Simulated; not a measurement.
# SiPO+ (quintet): trial inputs and their diagnosis

2 inputs are run for SiPO+ (quintet) as typed; the log has to tell whether the result can be used and what must change.

Computed with an electronic-structure code, Gaussian basis. Level: the settings change from run to run.

35 further runs of the same task are left out: 11 for a known fault of the program, 11 that didn't finish, 13 set aside as unsound or not needed. Runs told in other sessions of the task aren't counted.

### 1 The system

The geometry is a PBE0/def2-TZVP stationary point (not a proven minimum) of the parent state, kept for this charge and spin.

3 atoms, charge 1, spin multiplicity 5.

Atoms are counted from 1 here; the program's logs count them from 0.

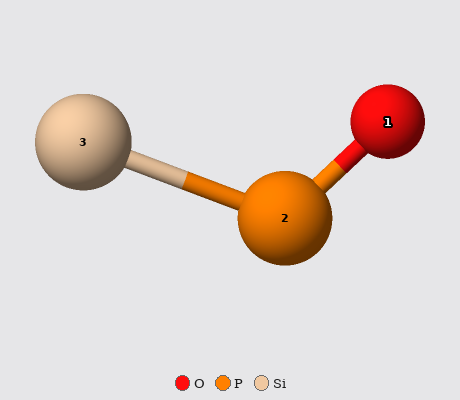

The geometry (oxygen red, phosphorus orange, silicon light orange); atoms are numbered from 1 in the order of the file.

### 2 Try 1

File in.yaml:

```yaml
crystal:
  periodic: [false, false, false]
  atoms:
    - {symbol: O, position_ang: [0.000000, -0.621986, 1.603231]}
    - {symbol: P, position_ang: [0.000000, 0.473546, 0.601473]}
    - {symbol: Si, position_ang: [0.000000, -0.167920, -1.576637]}
basis:
  gaussian: {orbitals: cc-pVDZ}
total_charge: 1
magnetization: {spin_polarized: true, initial_magnetization: 4}
hamiltonian: {xc: {name: PBE}}
correlation: {method: ccsd, electrons: all}
charge: 1
output: {forces: true}
```

Launch:

```
$ dft run in.yaml --threads 1 --pin off --events-out ev --progress --plain --max-ram 2393MiB
```

What it wrote:

```text
Error: YAML parse error: error: line 13 column 1: unknown field `charge`, expected one of crystal, accuracy, basis, kpoints, hamiltonian, magnetization, projection, total_charge, correlation, batch, efield, external_charges, scf, relax, neb, saddle, md, ramp, phonons, dielectric, real_time, elastic, magnetic_configurations, gw, evaluate, workflow, output, checkpoint, execution
  --> <input>:13:1
   |
11 | hamiltonian: {xc: {name: PBE}}
12 | correlation: {method: ccsd, electrons: all}
13 | charge: 1
   | ^ unknown field `charge`, expected one of crystal, accuracy, basis, kpoints, hamiltonian, magnetization, projection, total_charge, correlation, batch, efield, external_charges, scf, relax, neb, saddle, md, ramp, phonons, dielectric, real_time, elastic, magnetic_configurations, gw, evaluate, workflow, output, checkpoint, execution
14 | output: {forces: true}
   |
```

It took 0.03 s on 1 thread of Arm Neoverse V1, shared host.

What is wrong: The run was refused. The input holds a key that the program doesn't read here. To mend it, remove it or spell it as the reference does.

### 3 Try 2

File in.yaml:

```yaml
crystal:
  periodic: [false, false, false]
  atoms:
    - {symbol: O, position_ang: [0.000000, -0.621986, 1.603231]}
    - {symbol: P, position_ang: [0.000000, 0.473546, 0.601473]}
    - {symbol: Si, position_ang: [0.000000, -0.167920, -1.576637]}
basis:
  gaussian: {orbitals: 6-31G}
total_charge: 1
magnetization: {spin_polarized: false, initial_magnetization: 4}
correlation: {method: fic_mrcisd_q, electrons: outside_noble_gas, active_space: {window: {electrons: 10, orbitals: 2}}}
```

Launched as before.

What it wrote:

```text
Functional definition: HF
  name "HF"
  cite "Fock, Z. Phys. 61, 126 (1930) doi:10.1007/BF01340294"
  parent pbe
  exchange = exact_x
  correlation = 0
355 factors; integrals over basis functions are off by at most 1.1e-4 eV
mean field evaluation 1: about -19141.4418 eV, gradient 6.2e1 eV
mean field evaluation 2: about -19141.6786 eV, gradient 6.2e1 eV
mean field evaluation 4: about -19150.9834 eV, gradient 2.7e1 eV
mean field evaluation 8: about -19154.0555 eV, gradient 2.6e0 eV
mean field evaluation 16: about -19154.6901 eV, gradient 2.6e-1 eV
mean field evaluation 32: about -19154.4901 eV, gradient 5.2e-1 eV
mean field evaluation 64: about -19153.7980 eV, gradient 1.4e0 eV
mean field evaluation 96: about -19153.8840 eV, gradient 4.5e-1 eV
mean field evaluation 128: about -19154.6901 eV, gradient 8.2e-2 eV
mean field evaluation 160: about -19154.5083 eV, gradient 1.6e0 eV
mean field evaluation 192: about -19153.8756 eV, gradient 6.4e-3 eV
mean field evaluation 224: about -19146.1896 eV, gradient 2.8e1 eV
mean field evaluation 256: about -19150.5840 eV, gradient 8.3e0 eV
mean field evaluation 288: about -19154.5787 eV, gradient 3.5e-1 eV
mean field evaluation 320: about -19153.6044 eV, gradient 6.0e-1 eV
mean field -19154.69112713 eV, -703.9219154059 hartree, gradient 8.0e-6 eV, S^2 6.000000; 19 other end points of the search recorded, 0 dependent functions left out
reference -19154.69112713 eV, -703.9219154059 hartree; 20, 16 occupied and 15, 19 virtual orbitals, 355 factors
Error: 10 electrons in 2 orbitals form no window around the highest filled level of the reference
```

Run time: 2.2 s. Hardware: 1 thread of Arm Neoverse V1, shared host.

What is wrong: The run stopped with an error. The active window can't be built from these electrons and orbitals. To mend it, choose counts that fit the spin, the electrons and the basis.

### 4 How the runs ended

```tsv
try	level	ended	cause	time
1	CCSD/cc-pVDZ	refused	the input holds a key that the program doesn't read here	0.03 s
2	MRCISD+Q(10,2)/6-31G	stopped by an error	the active window can't be built from these electrons and orbitals	2.2 s
```

1 refused, 1 stopped by an error.
